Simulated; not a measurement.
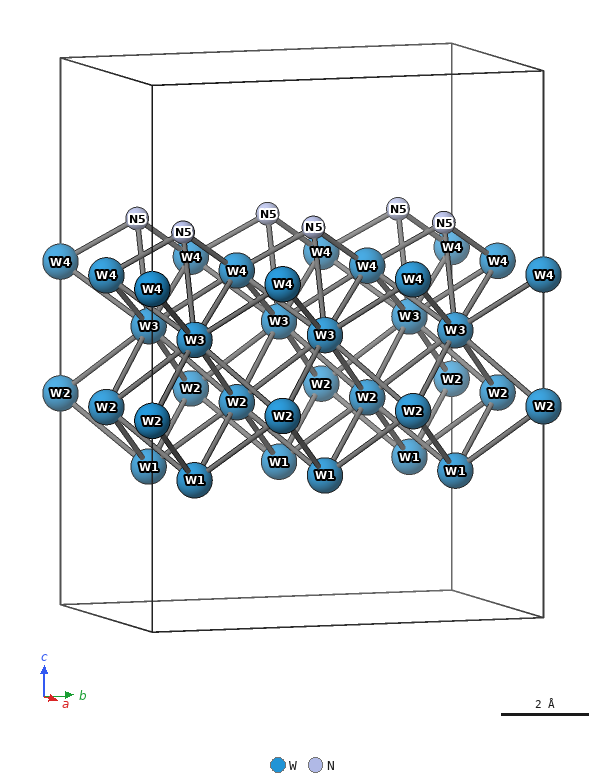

Figure 1. The structure as given in the input (ball-and-stick view of the 2 × 3 repeat of the cell, with the vacuum cut short, seen slightly off an axis; atoms are numbered from 1 in the order of the input). An atom can appear more than once, as a periodic image. Near neighbours in the periodic cell (some may lie outside the picture): W has 4 W at 2.76 Å; W has 8 W at 2.76 to 2.80 Å; W has 1 N at 2.54 Å and 8 W at 2.65 to 2.80 Å; W has 2 N at 2.05 Å and 4 W at 2.65 Å; N has 3 W at 2.05 to 2.54 Å.

# Geometry relaxation of W$_{4}$N (part 1 of 2)

- system: W$_{4}$N (slab, 5 atoms in the cell)
- method: DFT PBE, scalar-relativistic, plane waves, PAW, PAW set soft_1, no spin polarisation

The structure derives from an entry of the Crystallography Open Database. The input holds or restrains some coordinates. Forces given for the steps count only the free coordinates. Figures and captions count atoms from 1; the log counts them from 0 in places.

**Input**
```yaml
crystal:
  lattice:
    - [3.1836991688, 0.0, 0.0]
    - [0.0, 3.1836991688, 0.0]
    - [0.0, 0.0, 20.1425775749]
  atoms:
    - { symbol: W, position: [0.5, 0.5, 0.1985843165] }
    - { symbol: W, position: [0.0, 0.0, 0.2776134069] }
    - { symbol: W, position: [0.5, 0.5, 0.35994518] }
    - { symbol: W, position: [0.0, 0.0, 0.4290700901] }
    - { symbol: "N", position: [0.25, 0.5, 0.4797090908] }
basis:
  ecutwfc: 420
kpoints:
  mp_grid: { grid: [8, 8, 1] }
hamiltonian:
  xc: pbe
  pseudopotentials: { kind: paw, paw: { folder: soft_1 } }
scf:
  occupations: { method: gaussian, width: 0.1 }
output:
  forces: true
  eigenvalues: true
relax:
  adjacent_minimum: "off"
  f_tol: 0.025
  max_steps: 16
  constraints: [{ sites: [0, 1, 2, 3] }, { sites: [4], fix: xy }]
efield:
  axis: 3
  dipole_correction: true
  ramp_width: 0.04
```

Machine: 1 thread of Arm Neoverse V2, 24 GiB of memory available, shared host.

Command:
```bash
dft run input.yaml --threads 1 --pin off --max-ram 3072MiB --backend cpu --events-out ev --progress --plain --runs-dir out
```

**The program's output**
```
Engine: dft, aarch64-unknown-linux-gnu
Pseudopotentials: kind: paw
Pseudopotential: W, paw, valence charge 14, recommended cutoff 420 eV (normal), [file]
Pseudopotential: N, paw, valence charge 5, recommended cutoff 420 eV (normal), [file]
Functional definition: PBE
  parameter kappa = 0.804
  parameter beta = 0.06672455060314922
  exchange = pbe_x(kappa = kappa, mu = beta*pi^2/3)
  correlation = pbe_c(beta = beta)
Crystal: 5 atoms, lattice volume = 204.164 Å³
Basis set: ecut = 420 eV, 4027 PW (Γ), exchange–correlation on 48×48×270 points (8 copies of the dense FFT grid, shifted against one another)
Bands: 37, of which v1, the nominal top of the filled ones, is band 31 counted from 1 (30 counted from 0)
Symmetry: 2 space group operations
Space group: Pm (ITA 6), of the structure as read, at distance tolerance 5.9e-5 Å
k-points: 25 of 64 (time reversal used)
Non-local potential: W, projectors of the file, l = 0: 3, l = 1: 2, l = 2: 2, l = 3: 1
Non-local potential: N, projectors of the file, l = 0: 2, l = 1: 2, l = 2: 1
PAW form: soft (Blöchl's): semilocal exchange-correlation on the pseudo side does not see the compensation charge
PAW one-centre angular grid: W, 590 points (default); XC on 64 Gauss nodes
PAW one-centre angular grid: N, 110 points (default); XC on 64 Gauss nodes
Initial density: superposition of atomic densities (neutral atoms: chi_scale 0, normalization atom)
Initial wavefunctions: pseudopotential atomic-orbital guess
Functional: x = pbe(κ = 0.804, μ = 0.2195149727645171), c = pbe(β = 0.06672455060314922)
SCF iter   1: F=—  HF=-41926.461458 eV  |F-HF|=—  |Δ(HF+E_count)|=         —  Δρ=6.54e-2  dr2=3.37e1  ethr=3.10e-3  p=0.000 e·Å  D=1.00e-6 V/Å  ΔV_dip=-0.00 eV  dr2_dipole=9.50e0  V_vac-E_F(+/−)=6.89/6.89 eV  ⟨swp⟩=8.6  Hψ=4580  notcnv=0
efield: sawtooth ramp at fractional position 0.8191 (placed from the atoms, in the widest stretch of the axis that holds none; the zero of the levels goes with the place), width 0.0400; the density the first Hamiltonian is built on has a dipole p = 0.000 e·Å; the dipole correction subtracts the counter field D = 1.00e-6 V/Å, which shifts the + side's vacuum level by -0.00 eV against the − side's; the planar-averaged density in the ramp window peaks in size at 9.8e-7 e/Å³
preconditioner: auto → LDOS  [metal: Δε(μ)=0.027 eV  Ē_g=6.010 eV  σ=0.100 eV  W_gap=0.15  n_scr=42 (ndim 8)  ℏωp=14.0 eV  f_vac=0.553  D(μ)=4.20/eV (n_scr^D=12)  β→1.0]
SCF iter   2: F=—  HF=-41923.925371 eV  |F-HF|=—  |Δ(HF+E_count)|=    2.54e0  Δρ=3.52e-2  dr2=1.25e1  ethr=3.10e-3  p=-0.158 e·Å  D=-1.40e-1 V/Å  ΔV_dip=2.81 eV  dr2_dipole=3.11e0  V_vac-E_F(+/−)=5.49/2.68 eV  ⟨swp⟩=4.0  Hψ=2475  notcnv=0  defer=31
SCF iter   3: F=—  HF=-41923.074203 eV  |F-HF|=—  |Δ(HF+E_count)|=   8.51e-1  Δρ=6.87e-3  dr2=5.59e-1  ethr=3.10e-3  p=-0.066 e·Å  D=-5.89e-2 V/Å  ΔV_dip=1.19 eV  dr2_dipole=8.88e-2  V_vac-E_F(+/−)=5.84/4.65 eV  ⟨swp⟩=3.3  Hψ=1942  notcnv=0  defer=34
SCF iter   4: F=—  HF=-41923.014773 eV  |F-HF|=—  |Δ(HF+E_count)|=   5.94e-2  Δρ=2.24e-3  dr2=1.53e-2  ethr=9.16e-4  p=-0.084 e·Å  D=-7.45e-2 V/Å  ΔV_dip=1.50 eV  dr2_dipole=5.87e-4  V_vac-E_F(+/−)=5.74/4.24 eV  ⟨swp⟩=2.6  Hψ=1369  notcnv=0  defer=34
SCF iter   5: F=—  HF=-41923.013037 eV  |F-HF|=—  |Δ(HF+E_count)|=   1.74e-3  Δρ=7.41e-4  dr2=1.89e-3  ethr=2.51e-5  p=-0.087 e·Å  D=-7.70e-2 V/Å  ΔV_dip=1.55 eV  dr2_dipole=1.40e-4  V_vac-E_F(+/−)=5.69/4.14 eV  ⟨swp⟩=3.5  Hψ=1865  notcnv=0  defer=34
SCF iter   6: F=—  HF=-41923.013100 eV  |F-HF|=—  |Δ(HF+E_count)|=   6.30e-5  Δρ=1.93e-4  dr2=2.26e-4  ethr=3.10e-6  p=-0.087 e·Å  D=-7.70e-2 V/Å  ΔV_dip=1.55 eV  dr2_dipole=2.16e-5  V_vac-E_F(+/−)=5.68/4.13 eV  ⟨swp⟩=2.1  Hψ=1316  notcnv=0  defer=34
SCF iter   7: F=—  HF=-41923.013126 eV  |F-HF|=—  |Δ(HF+E_count)|=   2.68e-5  Δρ=6.02e-5  dr2=1.98e-5  ethr=3.70e-7  p=-0.087 e·Å  D=-7.70e-2 V/Å  ΔV_dip=1.55 eV  dr2_dipole=5.18e-6  V_vac-E_F(+/−)=5.68/4.12 eV  ⟨swp⟩=2.4  Hψ=1397  notcnv=0  defer=34
SCF iter   8: F=-41923.013128 eV  HF=-41923.013130 eV  |F-HF|=2.58e-6  |Δ(HF+E_count)|=   3.88e-6  Δρ=2.09e-5  dr2=3.52e-6  ethr=2.56e-8  p=-0.087 e·Å  D=-7.71e-2 V/Å  ΔV_dip=1.55 eV  dr2_dipole=1.29e-6  V_vac-E_F(+/−)=5.68/4.12 eV  ⟨swp⟩=13.9  Hψ=4822  notcnv=0
SCF 1 converged in 8 iterations: F = -41923.013128 eV  dr2 = 3.52e-6
  greatest PAW one-centre occupation: 0.999 electrons in one spin orbital (limit 2), on the W atom at site 1 (counted from 0), in its partial waves of l = 0
relax step   1: F+E_penalty+E_count = -41923.01312760 eV  Δ(F+E_penalty+E_count) = +0.000e0 eV  max|allowed force component| = 2.496e0 eV/Å  Δτ_max = 0.0000 Å  (8 SCF iters, dr2 threshold 1.56e-5 eV, accepted)
Initial density: handed on by an earlier stage of this run
Initial wavefunctions: those handed on with the density
iter 1 solved again at ethr=4.33e-4 eV; its pass at ethr=3.10e-3 eV (dr2=2.64e-1 eV) is discarded
SCF iter   1: F=—  HF=-41923.390113 eV  |F-HF|=—  |Δ(HF+E_count)|=         —  Δρ=1.33e-2  dr2=2.74e-1  ethr=4.33e-4  p=-0.087 e·Å  D=-7.71e-2 V/Å  ΔV_dip=1.55 eV  dr2_dipole=9.42e-4  V_vac-E_F(+/−)=5.71/4.15 eV  ⟨swp⟩=2.0  Hψ=3624  notcnv=0  defer=31
efield: sawtooth ramp at fractional position 0.8191 (handed on by an earlier solve), width 0.0400; the density the first Hamiltonian is built on has a dipole p = -0.087 e·Å; the dipole correction subtracts the counter field D = -7.71e-2 V/Å, which shifts the + side's vacuum level by +1.55 eV against the − side's; the planar-averaged density in the ramp window peaks in size at 3.2e-6 e/Å³
preconditioner: auto → LDOS  [metal: Δε(μ)=0.034 eV  Ē_g=5.584 eV  σ=0.100 eV  W_gap=0.19  n_scr=42 (ndim 8)  ℏωp=14.0 eV  f_vac=0.567  D(μ)=3.37/eV (n_scr^D=10)  β→1.0]
SCF iter   2: F=—  HF=-41923.345803 eV  |F-HF|=—  |Δ(HF+E_count)|=   4.43e-2  Δρ=6.35e-3  dr2=1.12e-1  ethr=4.33e-4  p=-0.022 e·Å  D=-1.95e-2 V/Å  ΔV_dip=0.39 eV  dr2_dipole=1.47e-2  V_vac-E_F(+/−)=4.56/4.17 eV  ⟨swp⟩=3.1  Hψ=1784  notcnv=0  defer=31
SCF iter   3: F=—  HF=-41923.317951 eV  |F-HF|=—  |Δ(HF+E_count)|=   2.79e-2  Δρ=1.08e-3  dr2=7.27e-3  ethr=1.84e-4  p=-0.052 e·Å  D=-4.57e-2 V/Å  ΔV_dip=0.92 eV  dr2_dipole=1.05e-3  V_vac-E_F(+/−)=5.08/4.16 eV  ⟨swp⟩=2.1  Hψ=1428  notcnv=0  defer=31
SCF iter   4: F=—  HF=-41923.316759 eV  |F-HF|=—  |Δ(HF+E_count)|=   1.19e-3  Δρ=3.16e-4  dr2=2.62e-4  ethr=1.19e-5  p=-0.049 e·Å  D=-4.32e-2 V/Å  ΔV_dip=0.87 eV  dr2_dipole=3.18e-5  V_vac-E_F(+/−)=5.03/4.16 eV  ⟨swp⟩=2.9  Hψ=1713  notcnv=0  defer=32
SCF iter   5: F=-41923.316777 eV  HF=-41923.316792 eV  |F-HF|=1.50e-5  |Δ(HF+E_count)|=   3.31e-5  Δρ=9.94e-5  dr2=2.52e-5  ethr=1.64e-7  p=-0.049 e·Å  D=-4.31e-2 V/Å  ΔV_dip=0.87 eV  dr2_dipole=7.09e-9  V_vac-E_F(+/−)=5.03/4.16 eV  ⟨swp⟩=12.1  Hψ=5162  notcnv=0
SCF 2 converged in 5 iterations: F = -41923.316777 eV  dr2 = 2.52e-5
  greatest PAW one-centre occupation: 0.999 electrons in one spin orbital (limit 2), on the W atom at site 3 (counted from 0), in its partial waves of l = 0
relax step   2: F+E_penalty+E_count = -41923.31677676 eV  Δ(F+E_penalty+E_count) = -3.036e-1 eV  max|allowed force component| = 4.956e-1 eV/Å  Δτ_max = 0.1950 Å  (5 SCF iters, dr2 threshold 1.00e-4 eV, accepted)
SCF iter   1: F=—  HF=-41923.330958 eV  |F-HF|=—  |Δ(HF+E_count)|=         —  Δρ=2.79e-3  dr2=1.31e-2  ethr=2.17e-4  p=-0.049 e·Å  D=-4.31e-2 V/Å  ΔV_dip=0.87 eV  dr2_dipole=1.57e-4  V_vac-E_F(+/−)=5.04/4.17 eV  ⟨swp⟩=2.6  Hψ=1865  notcnv=0  defer=32
efield: sawtooth ramp at fractional position 0.8191 (handed on by an earlier solve), width 0.0400; the density the first Hamiltonian is built on has a dipole p = -0.049 e·Å; the dipole correction subtracts the counter field D = -4.31e-2 V/Å, which shifts the + side's vacuum level by +0.87 eV against the − side's; the planar-averaged density in the ramp window peaks in size at 2.9e-6 e/Å³
preconditioner: auto → LDOS  [metal: Δε(μ)=0.068 eV  Ē_g=5.591 eV  σ=0.100 eV  W_gap=0.34  n_scr=42 (ndim 8)  ℏωp=14.0 eV  f_vac=0.568  D(μ)=3.04/eV (n_scr^D=10)  β→1.0]
SCF iter   2: F=—  HF=-41923.328976 eV  |F-HF|=—  |Δ(HF+E_count)|=   1.98e-3  Δρ=1.56e-3  dr2=7.55e-3  ethr=2.14e-5  p=-0.033 e·Å  D=-2.94e-2 V/Å  ΔV_dip=0.59 eV  dr2_dipole=1.01e-3  V_vac-E_F(+/−)=4.77/4.18 eV  ⟨swp⟩=3.0  Hψ=1764  notcnv=0  defer=32
SCF iter   3: F=—  HF=-41923.326933 eV  |F-HF|=—  |Δ(HF+E_count)|=   2.04e-3  Δρ=2.40e-4  dr2=3.34e-4  ethr=1.24e-5  p=-0.041 e·Å  D=-3.60e-2 V/Å  ΔV_dip=0.73 eV  dr2_dipole=3.24e-5  V_vac-E_F(+/−)=4.90/4.17 eV  ⟨swp⟩=2.0  Hψ=1258  notcnv=0  defer=32
SCF iter   4: F=—  HF=-41923.326863 eV  |F-HF|=—  |Δ(HF+E_count)|=   6.99e-5  Δρ=8.35e-5  dr2=2.32e-5  ethr=5.47e-7  p=-0.040 e·Å  D=-3.55e-2 V/Å  ΔV_dip=0.71 eV  dr2_dipole=3.25e-6  V_vac-E_F(+/−)=4.89/4.17 eV  ⟨swp⟩=3.0  Hψ=1841  notcnv=0  defer=32
SCF iter   5: F=-41923.326864 eV  HF=-41923.326865 eV  |F-HF|=9.05e-7  |Δ(HF+E_count)|=   1.45e-6  Δρ=2.46e-5  dr2=1.67e-6  ethr=2.52e-8  p=-0.040 e·Å  D=-3.55e-2 V/Å  ΔV_dip=0.71 eV  dr2_dipole=8.62e-8  V_vac-E_F(+/−)=4.89/4.17 eV  ⟨swp⟩=11.8  Hψ=4399  notcnv=0
SCF 3 converged in 5 iterations: F = -41923.326864 eV  dr2 = 1.67e-6
relax step   3: F+E_penalty+E_count = -41923.32686380 eV  Δ(F+E_penalty+E_count) = -1.009e-2 eV  max|allowed force component| = 3.442e-2 eV/Å  Δτ_max = 0.0428 Å  (5 SCF iters, dr2 threshold 1.54e-5 eV, accepted)
SCF iter   1: F=—  HF=-41923.326824 eV  |F-HF|=—  |Δ(HF+E_count)|=         —  Δρ=1.71e-4  dr2=5.93e-5  ethr=8.60e-7  p=-0.040 e·Å  D=-3.55e-2 V/Å  ΔV_dip=0.71 eV  dr2_dipole=1.18e-6  V_vac-E_F(+/−)=4.89/4.17 eV  ⟨swp⟩=2.0  Hψ=1689  notcnv=0
efield: sawtooth ramp at fractional position 0.8191 (handed on by an earlier solve), width 0.0400; the density the first Hamiltonian is built on has a dipole p = -0.040 e·Å; the dipole correction subtracts the counter field D = -3.55e-2 V/Å, which shifts the + side's vacuum level by +0.71 eV against the − side's; the planar-averaged density in the ramp window peaks in size at 2.8e-6 e/Å³
preconditioner: auto → LDOS  [metal: Δε(μ)=0.074 eV  Ē_g=5.581 eV  σ=0.100 eV  W_gap=0.38  n_scr=42 (ndim 8)  ℏωp=14.0 eV  f_vac=0.568  D(μ)=3.02/eV (n_scr^D=10)  β→1.0]
SCF iter   2: F=—  HF=-41923.326920 eV  |F-HF|=—  |Δ(HF+E_count)|=   9.61e-5  Δρ=1.04e-4  dr2=4.09e-5  ethr=9.72e-8  p=-0.041 e·Å  D=-3.64e-2 V/Å  ΔV_dip=0.73 eV  dr2_dipole=4.11e-6  V_vac-E_F(+/−)=4.91/4.17 eV  ⟨swp⟩=3.2  Hψ=1916  notcnv=0
SCF iter   3: F=—  HF=-41923.326909 eV  |F-HF|=—  |Δ(HF+E_count)|=   1.14e-5  Δρ=1.36e-5  dr2=7.57e-7  ethr=6.70e-8  p=-0.041 e·Å  D=-3.60e-2 V/Å  ΔV_dip=0.72 eV  dr2_dipole=5.48e-8  V_vac-E_F(+/−)=4.90/4.17 eV  ⟨swp⟩=2.0  Hψ=1478  notcnv=0
SCF iter   4: F=-41923.326909 eV  HF=-41923.326909 eV  |F-HF|=6.99e-9  |Δ(HF+E_count)|=   2.52e-8  Δρ=4.12e-6  dr2=2.70e-8  ethr=1.64e-10  p=-0.041 e·Å  D=-3.60e-2 V/Å  ΔV_dip=0.72 eV  dr2_dipole=3.27e-9  V_vac-E_F(+/−)=4.90/4.17 eV  ⟨swp⟩=10.1  Hψ=4727  notcnv=0
SCF 4 converged in 4 iterations: F = -41923.326909 eV  dr2 = 2.70e-8
relax step   4: F+E_penalty+E_count = -41923.32690858 eV  Δ(F+E_penalty+E_count) = -4.478e-5 eV  max|allowed force component| = 1.243e-3 eV/Å  Δτ_max = 0.0027 Å  (4 SCF iters, accepted)
```
